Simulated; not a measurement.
# Neighbours in Gd, shell by shell

Gadolinium (Gd), hexagonal, space group P6₃/mmc (No. 194); a = 3.480 Å and c = 5.569 Å. The picture shows the structure after relaxing cell and atoms with LDA.

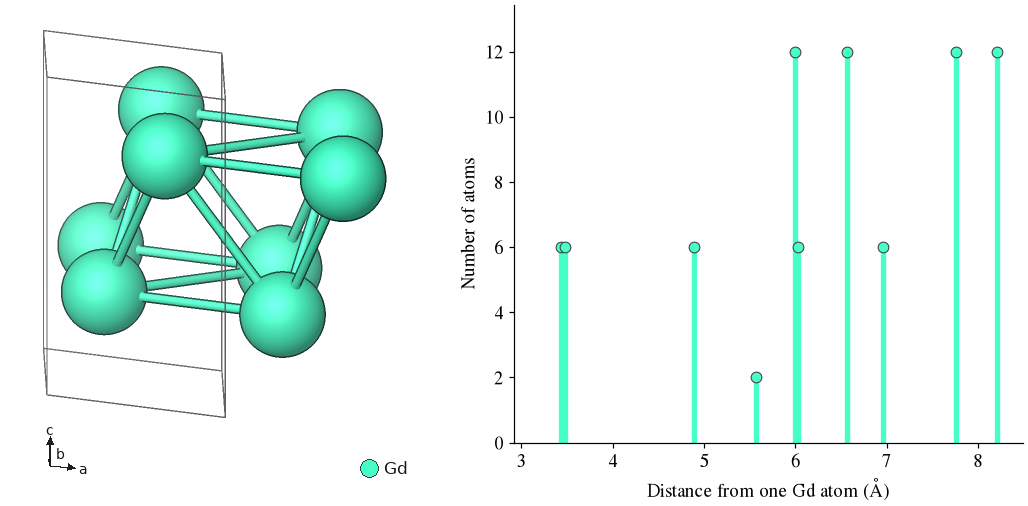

Counting outward from one Gd, the atoms come in shells: 6 Gd at 3.43 Å, 6 Gd at 3.48 Å, 6 Gd at 4.89 Å and 2 Gd at 5.57 Å. A pair distribution function has its peaks at these distances, each broadened by the atoms' motion.

| distance (Å) | element | atoms |
| --- | --- | --- |
| 3.434 | Gd | 6 |
| 3.480 | Gd | 6 |
| 4.889 | Gd | 6 |
| 5.569 | Gd | 2 |
| 6.001 | Gd | 12 |
| 6.028 | Gd | 6 |
| 6.567 | Gd | 12 |
| 6.960 | Gd | 6 |
| 7.761 | Gd | 12 |
| 8.207 | Gd | 12 |

Run time: 78 s on 8 threads of Arm Neoverse V2, shared host (cell relaxation, LDA, spin-polarised, Gd, 2 atoms, k-mesh 21×21×12, cutoff 420 eV).
